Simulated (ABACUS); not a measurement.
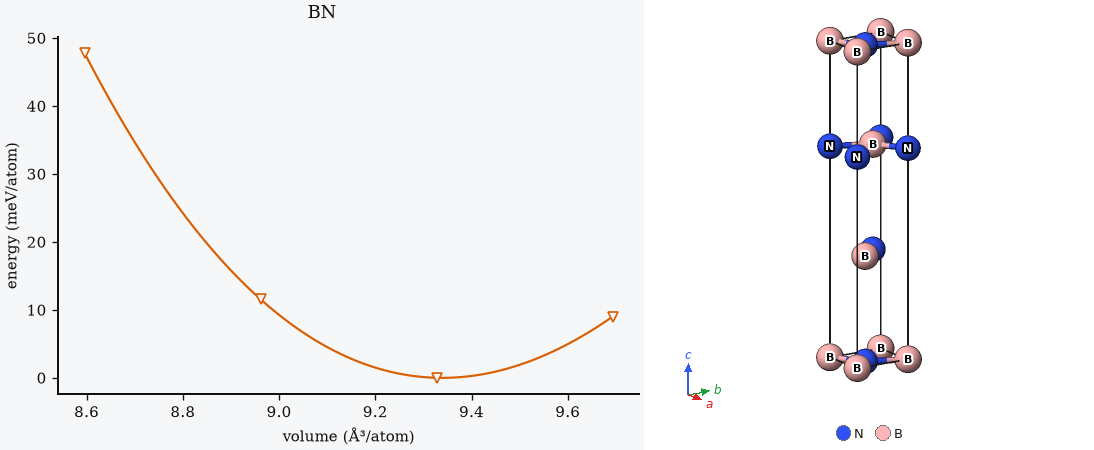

Plotted: energy against volume for BN, space group R3m (No. 160). The conventional cell is drawn beside the plot.

Structure:
```yaml
crystal:
  lattice:
    - [1.25112, 0.72234, 3.37293]
    - [-1.25112, 0.72234, 3.37293]
    - [0.00000, -1.44467, 3.37293]
  atoms:
    - { symbol: N, position: [0.66724, 0.66724, 0.66724] }
    - { symbol: B, position: [0.00033, 0.00033, 0.00033] }
```

How it was computed, with ABACUS 3.10.1: DFT in plane waves or numerical atomic orbitals with pseudopotentials, no spin polarisation; energies at scaled volumes of the given cell, shape and fractions fixed, counted from the fit's minimum, third-order Birch-Murnaghan fit. Level: PBE.

k mesh 11×11×11; occupations Fermi–Dirac; smearing width 0.05 eV; potentials SPMS ONCV 1.0 PBE; wave cutoff 1361 eV; density cutoff 5442 eV; program settings basis DZP.

From this curve and the settings, what does the calculation give for the pressure at the same points?

The pressure falls from 21.95 GPa at volume 8.5960 Å³/atom to −7.92 GPa at 9.6933 Å³/atom, and changes sign near 9.34 Å³/atom.

```csv
volume (Å³/atom),pressure (GPa)
8.5960,21.95
8.9618,10.12
9.3276,0.28
9.6933,-7.92
```

Keep in mind: home made orbitals; shape and atomic fractions are frozen while scaling, which makes layered, chain and framework solids too stiff.

Time and hardware: 4 of the runs behind this (PBE equation of state; inputs of 2 atoms) took 8.9 to 9.8 s of wall time each, on 4 MPI ranks of Intel Xeon Platinum 8223CL (Skylake/Cascade Lake). The hosts were shared, so the times are rough.
